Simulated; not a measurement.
# Band gap of WS2 (2H monolayer) from density functionals to GW

Wanted: a ladder of band gaps for WS2 (2H monolayer), from density functionals to G0W0.

Method: density functionals, hybrids and G0W0, plane waves, PAW.

**What was measured.**

- Gap 2.238 ± 0.003 eV: free-particle direct gap at K; magneto-absorption of Rydberg excitons; 4 K; monolayer (exfoliated monolayer encapsulated in hBN) (“Revealing exciton masses and dielectric properties of monolayer semiconductors with high magnetic fields”, 2019, pmc:6744484).

- Gap 2.27 eV: quasiparticle gap, capped by bilayer graphene, n=1 energy plus inferred exciton binding energy; reflectance contrast spectroscopy with empirical scaling; 70 K; monolayer (exfoliated monolayer covered with bilayer graphene) on fused silica (“Coulomb engineering of the bandgap and excitons in two-dimensional materials”, 2017, pmc:5418602).

- Gap 2.14 eV: transport (quasiparticle) gap of monolayer from electron and hole threshold voltage difference; ionic liquid gated FET transport; 240 K; monolayer (exfoliated monolayer on SiO2/Si covered by DEME-TFSI ionic liquid) (“Mono- and Bilayer WS2 Light-Emitting Transistors”, 2014, arxiv:1403.7551).

- Gap 2.084 eV: optical gap, bright neutral exciton X0 (1s) energy from PL; photoluminescence; monolayer (exfoliated monolayer encapsulated in hexagonal BN, cryogenic temperature) (“Filtering the photoluminescence spectra of atomically thin semiconductors with graphene”, 2019, arxiv:1908.10690).

- Gap 1.95 eV: optical gap, direct at K, PL peak position; micro-photoluminescence; 300 K; monolayer (single layer) on SiO2/Si (“Indirect to direct band gap crossover in two-dimensional WS2(1-x)Se2x alloys”, 2020, arxiv:2011.12587).

This is a selection; 30 further reports are not listed.

## (1) Starting point

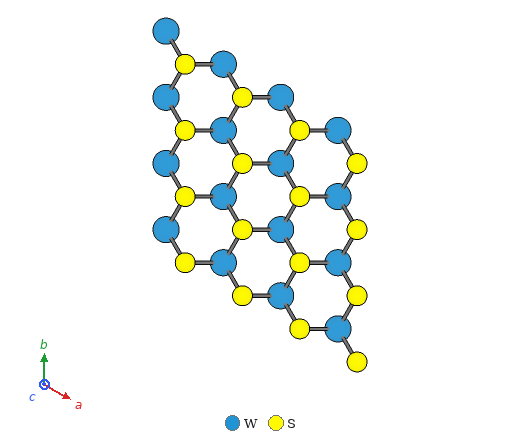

Start, viewed from above; tungsten blue, sulfur yellow. 4×4×1 cells are drawn.

The cell holds 3 atoms: 1 W and 2 S. Its edges and angles: a = 3.126 Å, b = 3.126 Å, c = 29.400 Å, α = 90.0°, β = 90.0°, γ = 120.0°. It derives from S2W1. Vacuum lies along c.

The structure was relaxed with LDA. The runs that relaxed it are not among those shown. Spin-orbit coupling is left out unless a step names it. The Coulomb interaction is cut off across the vacuum.

The logs state that the PAW files were generated under PBE.

## (2) LDA on the 9×9×1 mesh

Levels along a band path and on the mesh show where this functional puts the band edges.

This step: DFT, LDA, plane waves, PAW; PAW set soft_1.

The input, input.yaml:

```yaml
crystal:
  lattice:
    - [3.1256831857, 0.0, 0.0]
    - [-1.5628415929, 2.706921043, 0.0]
    - [0.0, 0.0, 29.4]
  atoms:
    - { symbol: W, position: [0.3333333333, 0.6666666667, 0.5] }
    - { symbol: S, position: [0.6666666667, 0.3333333333, 0.5530747806] }
    - { symbol: S, position: [0.6666666667, 0.3333333333, 0.4469252194] }
  periodic: [true, true, false]
kpoints:
  mp_grid: { grid: [9, 9, 1] }
  band_path:
    path:
      - [0, 0, 0]
      - [0.5, 0, 0]
      - [0.3333333333333, 0.3333333333333, 0]
      - [0, 0, 0]
    npoints: 10
hamiltonian:
  xc: lda
  pseudopotentials: { kind: paw, paw: { folder: soft_1 }, xc_functional: pbe }
scf:
  occupations: { method: fermi_dirac, width: 0.02 }
  n_extra_bands: 5
output:
  eigenvalues: true
  forces: true
  stress: true
  write_density: true
  write_potential: true
  elf: true
  volumetric_format: npy
```

Launch:

```
$ dft run input.yaml --threads 2 --pin off --max-ram 92160MiB --backend cuda --events-out ev --progress --plain --runs-dir out --devices 1 --max-vram 13GiB
```

Numbers of over 12 decimals in the logs are rounded to 6 here.

Log:

```text
scf.n_extra_bands = 5 over 13 filled bands (N_el = 26.0): the run solves 18 bands
GPUs: using 1 of 1 available (devices: 1).
Engine: dft, x86_64-unknown-linux-gnu
Pseudopotentials: kind: paw
Pseudopotential: W, paw, valence charge 14, recommended cutoff 420 eV (normal), soft_1/W.paw
Pseudopotential: S, paw, valence charge 6, recommended cutoff 420 eV (normal), soft_1/S.paw
Functional definition: SPW92
  exchange = slater_x
  correlation = pw_c
device memory: the entry about to start is reckoned to put 1.6 GiB on a device that reports 52.3 GiB free (of which the cap on the GPU budget leaves the run 13.0 GiB)
GPU FFT provider: cuFFT
GPU libraries: cuBLAS 13.8.2, cuFFT 12.4.0, cuSOLVER 12.3.4
Crystal: 3 atoms, lattice volume = 248.753 Å³
Basis set: ecut = 420 eV, 4815 PW (Γ)
Bands: 18, of which v1, the nominal top of the filled ones, is band 13 counted from 1 (12 counted from 0)
Symmetry: 12 space group operations
Space group: P-6m2 (ITA 187), of the structure as read, at distance tolerance 6.3e-5 Å
k-points: 12 of 81 (time reversal used)
Non-local potential: W, projectors of the file, l = 0: 3, l = 1: 2, l = 2: 2, l = 3: 1
Non-local potential: S, projectors of the file, l = 0: 2, l = 1: 2, l = 2: 1
PAW form: soft (Blöchl's): semilocal exchange-correlation on the pseudo side does not see the compensation charge
PAW frozen core: W, regenerated for the run's functional, and the local potential with it (the file was generated under x = pbe(κ = 0.804, μ = 0.219515), c = pbe(β = 0.066725))
PAW frozen core: S, regenerated for the run's functional, and the local potential with it (the file was generated under x = pbe(κ = 0.804, μ = 0.219515), c = pbe(β = 0.066725))
PAW one-centre angular grid: W, 590 points (default); XC on 64 Gauss nodes
PAW one-centre angular grid: S, 110 points (default); XC on 64 Gauss nodes
Initial density: superposition of atomic densities (neutral atoms: chi_scale 0, normalization atom)
Initial wavefunctions: pseudopotential atomic-orbital guess
GPU buffer pool allocated for 115200 grid points (all kernels)
GPU transforms: local potential and band sums: pruned to the plane-wave sphere, on 24×24×200
Functional: x = slater, c = lda
SCF iter   1: F=—  HF=-11872.892751 eV  |F-HF|=—  |Δ(HF+E_count)|=         —  Δρ=2.04e-2  dr2=1.31e0  ethr=3.10e-3  ⟨swp⟩=19.8  Hψ=2639  notcnv=0
preconditioner: auto → none  [insulator: Δε(μ)=1.905 eV  Ē_g=9.800 eV  σ=0.020 eV  W_gap=1.00  n_scr=16 (ndim 8)  ℏωp=10.0 eV  f_vac=0.756  D(μ)=0.00/eV (n_scr^D=0)  ε∞_Penn≈2.0]
SCF iter   2: F=—  HF=-11872.459551 eV  |F-HF|=—  |Δ(HF+E_count)|=   4.33e-1  Δρ=7.84e-3  dr2=1.51e-1  ethr=3.10e-3  ⟨swp⟩=4.8  Hψ=658  notcnv=0  defer=12
SCF iter   3: F=—  HF=-11872.457567 eV  |F-HF|=—  |Δ(HF+E_count)|=   1.98e-3  Δρ=5.69e-3  dr2=2.18e-1  ethr=5.79e-4  ⟨swp⟩=4.4  Hψ=554  notcnv=0  defer=12
SCF iter   4: F=—  HF=-11872.425351 eV  |F-HF|=—  |Δ(HF+E_count)|=   3.22e-2  Δρ=3.14e-3  dr2=2.93e-2  ethr=5.79e-4  ⟨swp⟩=4.0  Hψ=471  notcnv=0  defer=12
SCF iter   5: F=—  HF=-11872.420718 eV  |F-HF|=—  |Δ(HF+E_count)|=   4.63e-3  Δρ=8.78e-4  dr2=3.24e-3  ethr=1.13e-4  ⟨swp⟩=3.4  Hψ=416  notcnv=0  defer=12
SCF iter   6: F=—  HF=-11872.420267 eV  |F-HF|=—  |Δ(HF+E_count)|=   4.51e-4  Δρ=1.26e-4  dr2=2.42e-5  ethr=1.25e-5  ⟨swp⟩=3.5  Hψ=477  notcnv=0  defer=12
SCF iter   7: F=—  HF=-11872.420384 eV  |F-HF|=—  |Δ(HF+E_count)|=   1.17e-4  Δρ=5.96e-5  dr2=1.52e-5  ethr=9.32e-8  ⟨swp⟩=3.4  Hψ=502  notcnv=0  defer=12
SCF iter   8: F=—  HF=-11872.420381 eV  |F-HF|=—  |Δ(HF+E_count)|=   2.78e-6  Δρ=1.34e-5  dr2=7.41e-7  ethr=5.86e-8  ⟨swp⟩=3.1  Hψ=349  notcnv=0  defer=12
SCF iter   9: F=-11872.420381 eV  HF=-11872.420381 eV  |F-HF|=4.20e-9  |Δ(HF+E_count)|=   8.40e-8  Δρ=2.04e-6  dr2=7.42e-9  ethr=3.85e-10  ⟨swp⟩=29.7  Hψ=2774  notcnv=0
SCF 1 converged in 9 iterations: F = -11872.420381 eV  dr2 = 7.42e-9
[...]
device memory: the entry about to start is reckoned to put 1.5 GiB on a device that reports 56.5 GiB free (of which the cap on the GPU budget leaves the run 13.0 GiB)
NSCF: frozen V_eff on 31 k-points, pencils in batches of 32, up to order 80
WARN: The output density's exchange-correlation potential varies sharply where the density is thin. Do not read a vacuum level from v_tot or v_xc, or from such a field of the output density. On a cell that repeats whose density bears no net charge and no dipole along the vacuum's axis use v_es (v_loc + v_h of the components); under efield.dipole_correction with no amplitude use v_es + v_field, which holds any externa [...]
SCF converged after 9 iterations
Free energy (F): -11872.420381 eV
Harris-Foulkes:  -11872.420381 eV  (|F-HF|=4.20e-9)
Internal energy: -11872.420381 eV  (E = F + TS)
E sigma→0 (E₀):  -11872.420381 eV
Fermi energy:    -4.951645 eV
--- Per-component energies (eV) ---
  E_band       = -628.346806
  E_kinetic    = 638.060617
  E_local      = -44355.673411  (includes V_loc(G=0)·N_el)
  E_nonlocal   = 51.940287
  E_hartree    = 21812.244019
  E_xc         = -443.634060
  E_vxc        = -399.175976  (∫ρ·V_xc dr)
  E_paw        = -9478.432268  (= ΣΔE_a)
  E_vpaw       = -187.986266  (= ΣTr[D̂ρ^β])
  E_aug_tail   = 0.000151  (compensation charges beyond the density's cutoff)
  E_ewald      = 19902.484639
  E_core_change = 0.589645  (= ΣΔE_core)
  E_smearing   = -0.000000  (= −TS)
  E_closure    = -0.000000  (closes the sum)
  Σ components = -11872.420381   (vs F -11872.420381, Δ=0.00e0)
--- Forces (eV/Å), atoms counted from 1 ---
  atom   1  W      0.00000000     0.00000000     0.00000000
  atom   2  S      0.00000000    -0.00000000     0.00411744
  atom   3  S      0.00000000    -0.00000000    -0.00411744
  max |Σ_I F_I| component: 9.71e-17 eV/Å
--- 2D stress c σ (N/m, compression-positive) ---
        0.000040       0.000000       0.000000
        0.000000       0.000040       0.000000
        0.000000       0.000000       0.000000
  P = ½ c Tr σ = 0.0000 N/m
--- Band table (eV; the first three rows and the last of 12) ---
  k-point 0: bands = [... 9 lower, -8.1458, -7.5042, -7.5042, -6.0993, -2.8920, -2.8920, -2.6973, -2.6973, ... 1 higher]
  k-point 1: bands = [... 9 lower, -8.5999, -7.8299, -7.2640, -6.1880, -3.2207, -3.0494, -2.8895, -2.5073, ... 1 higher]
  k-point 2: bands = [... 9 lower, -8.4790, -8.0434, -7.4652, -6.6931, -3.6480, -3.2028, -2.8096, -1.7777, ... 1 higher]
  k-point 11: bands = [... 9 lower, -9.8085, -9.2477, -8.3240, -5.9448, -3.9582, -2.6470, -1.7030, -0.0554, ... 1 higher]
```

Elapsed: 8.8 s, on 1 × NVIDIA H100 80GB HBM3 (shared by 6 runs) with 2 threads of AMD EPYC 7R13 (Zen 3), shared host; peak memory 0.93 GiB; 4.5 s of CPU time.

This step gave:

```yaml
filled_bands: 13
gap: 1.987 eV
valence_top_at: K
conduction_bottom_at: K
least_direct_gap: 1.987 eV
cell_height: 29.40 Å
thickness_between_outer_atoms: 3.121 Å
ionisation_potential_top_face: 5.945 eV
electron_affinity_top_face: 3.958 eV
```

Over mesh and path the gap is 1.987 eV, direct, at k = (0.333, 0.333, 0.000). The program's warnings for this run: xc potential rough in thin density.

## (3) LDA+SOC on the 9×9×1 mesh

This run has two-component orbitals with spin-orbit coupling.

This step: DFT, LDA with spin-orbit coupling, plane waves, PAW; PAW set soft_1.

input.yaml, the sections that differ from step 2:

```yaml
kpoints:
  mp_grid: { grid: [9, 9, 1] }
  band_path:
    path: [[0.0, 0.0, 0.0], [0.5, 0.0, 0.0], [0.3333333333, 0.3333333333, 0.0]]
    npoints: 1
hamiltonian:
  xc: lda
  pseudopotentials: { kind: paw_fr, paw: { folder: soft_1 }, xc_functional: pbe }
scf:
  occupations: { method: fixed }
  n_extra_bands: 10
magnetization:
  noncollinear: true
  spin_orbit: true
# crystal, output: as in step 2
```

Log:

```text
[...]
GPUs: using 1 of 1 available (devices: 1).
[...]
non-collinear run that drives no moment, with spin-orbit: no starting moment large enough to seed its density (crystal.atoms[].spin), no starting occupations that ask for one, no magnetisation constraint and no magnetic field, so the semilocal B_xc is pinned to zero
[...]
GPU FFT provider: cuFFT
GPU libraries: cuBLAS 13.8.2, cuFFT 12.4.0, cuSOLVER 12.3.4
Crystal: 3 atoms, lattice volume = 248.753 Å³
Basis set: ecut = 420 eV, 4815 PW (Γ)
Bands: 36, of which v1, the nominal top of the filled ones, is band 26 counted from 1 (25 counted from 0)
Symmetry: 12 space group operations + 12 with time reversal
[...]
k-points: 12 of 81 (time reversal used)
Projection manifold: j_resolved (fully-relativistic pseudo-atomic orbitals)
[...]
Fermi energy:    -5.727494 eV
[...]
--- Forces (eV/Å), atoms counted from 1 ---
  atom   1  W      0.00000000     0.00000000     0.00000000
  atom   2  S      0.00000000    -0.00000000     0.00412597
  atom   3  S      0.00000000     0.00000000    -0.00412597
  max |Σ_I F_I| component: 9.71e-17 eV/Å
--- 2D stress c σ (N/m, compression-positive) ---
       -0.036786       0.000000       0.000000
       -0.000000      -0.036786       0.000000
        0.000000       0.000000       0.000000
  P = ½ c Tr σ = -0.0368 N/m
--- Band table (eV; the first three rows and the last of 12) ---
  k-point 0: bands = [... 22 lower, -7.3896, -7.3896, -6.0647, -6.0647, -2.9703, -2.9703, -2.9025, -2.9025, ... 6 higher]
  k-point 1: bands = [... 22 lower, -7.2645, -7.2645, -6.1608, -6.1608, -3.2856, -3.2856, -3.0078, -3.0078, ... 6 higher]
  k-point 2: bands = [... 22 lower, -7.4645, -7.4645, -6.6696, -6.6696, -3.6930, -3.6930, -3.1714, -3.1714, ... 6 higher]
  k-point 11: bands = [... 22 lower, -8.3632, -8.2936, -6.1446, -5.7275, -3.9997, -3.9613, -2.6588, -2.6116, ... 6 higher]
[key lines of the parts left out:]
SCF converged after 10 iterations
Magnetization: |M| = 0.0000 μB,  M = (+0.0000, +0.0000, +0.0000) μB
Free energy (F): -11896.067912 eV
```

Wall time 7.3 s (1 × NVIDIA H100 80GB HBM3 (shared by 6 runs) with 2 threads); peak memory 1 GiB; 6.9 s of CPU time.

This step gave:

| Property | Result |
| --- | --- |
| gap | 1.728 eV |
| valence top at | K |
| conduction bottom at | K |
| least direct gap | 1.728 eV |
| cell height | 29.40 Å |
| thickness between outer atoms | 3.121 Å |
| ionisation potential (top face) | 5.727 eV |
| electron affinity (top face) | 4.000 eV |

Over mesh and listed points the gap is 1.728 eV, direct, at k = (0.333, 0.333, 0.000). LDA+SOC against LDA: 1.728 − 1.987 = −0.259 eV, with the same mesh, set of files (read in its fully relativistic form for the spin-orbit run) and cutoff, and both edges at the same k points. The spin-orbit run sees mesh and listed points alone, so its gap is an upper bound: the coupling can move an edge off these points, the more so as this crystal has no centre of inversion, and the change over the zone, its sign included where it is small, is not known. The program's warnings for this run: xc potential rough in thin density.

## (4) HSE06 on the 9×9×1 mesh

HSE06 mixes in a quarter of exact exchange at short range.

This step: DFT, HSE06, plane waves, PAW; PAW set soft_1.

input.yaml, the sections that differ from step 3:

```yaml
hamiltonian:
  xc: hse06
  pseudopotentials: { kind: paw, paw: { folder: soft_1 } }
scf:
  occupations: { method: fixed }
  n_extra_bands: 5
output:
  eigenvalues: true
# crystal, kpoints: as in step 3
# magnetization: removed
```

Log:

```text
[...]
GPUs: using 1 of 1 available (devices: 1).
[...]
davidson cushion auto → on  (no smearing: the cushion is to keep the highest requested band from converging to the state above it; pin scf.eigensolver.cushion to override)
[...]
GPU FFT provider: cuFFT
GPU libraries: cuBLAS 13.8.2, cuFFT 12.4.0, cuSOLVER 12.3.4
Crystal: 3 atoms, lattice volume = 248.753 Å³
Basis set: ecut = 420 eV, 4815 PW (Γ)
[...]
k-point 0: bands = [... 9 lower, -8.7157, -7.8981, -7.8981, -6.2728, -2.2983, -2.2983, -2.1485, -2.1485, ... 1 higher]
  k-point 1: bands = [... 9 lower, -9.1799, -8.2614, -7.7345, -6.3934, -2.6958, -2.4364, -2.3607, -1.8711, ... 1 higher]
  k-point 2: bands = [... 9 lower, -8.9950, -8.5787, -8.0064, -6.9746, -3.1418, -2.6938, -2.1546, -1.0546, ... 1 higher]
  k-point 11: bands = [... 9 lower, -10.6307, -9.9319, -8.9845, -6.0883, -3.5738, -1.9442, -1.0068, 0.8916, ... 1 higher]
  the weakly bound empty levels are not read free of the cell's end (exact_exchange)
[key lines of the parts left out:]
Free energy (F): -12194.490731 eV
Fermi energy:    -6.088329 eV
```

Elapsed: 17 s, on 1 × NVIDIA H100 80GB HBM3 (shared by 6 runs) with 2 threads; peak memory 1.5 GiB.

Numbers from this step:

| Quantity | Value |
| --- | --- |
| gap | 2.515 eV |
| valence top at | K |
| conduction bottom at | K |
| least direct gap | 2.515 eV |
| ionisation potential (top face) | 6.088 eV |
| electron affinity (top face) | 3.574 eV |
| exact-exchange fraction | 0.25 |

Over mesh and listed points the gap is 2.515 eV, direct, at k = (0.333, 0.333, 0.000). HSE06 against LDA: 2.515 − 1.987 = +0.528 eV, with the same mesh, files and cutoff, and both edges at the same k points.

(Continued in part 2 of 2.)

[Paths, hosts, dates, memory and timing lines, banners, echoed tables and standing remarks are left out of the program output.]

[Logs are printed without paths, hosts, clocks, repeated set-up lines and the standing remarks that a program may print on its own settings, such as how far it seeks lower states.]

[Runs of the session that timed out or met a known fault of the program may be left out.]

[Cells called generated may have been cut or substituted from an entry of the Crystallography Open Database or the Materials Project.]

[Hosts, paths, dates, database ids (printed as entryN), source tags and the programs' standing remarks are cut or masked in the printed files.]
